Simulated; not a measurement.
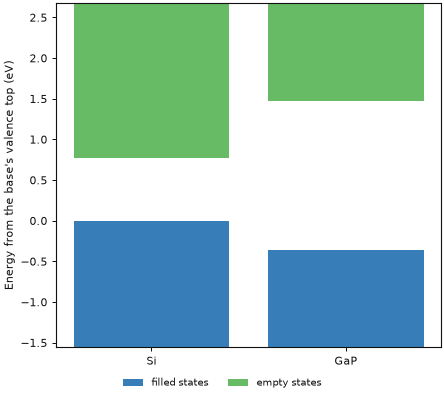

Band line-up at the interface of Si(110) with a film of GaP(110) strained to its plane (in-plane strains −0.1 and −0.1 %); bulk band edges are aligned through the mean electrostatic potential of the relaxed stack. Level of theory: DFT r2SCAN, scalar-relativistic, plane waves, PAW.

> What are the offsets and the type of line-up?

Going from Si to GaP, the valence top moves by −0.36 eV and the conduction bottom by 0.70 eV. The line-up is type I (straddling): both edges of Si lie inside the gap of GaP, so electrons and holes both collect in Si.

> What are the two gaps?

The gap of Si is 0.77 eV and that of the strained GaP 1.83 eV.

Semilocal gaps are too small, which bears most on the conduction side.
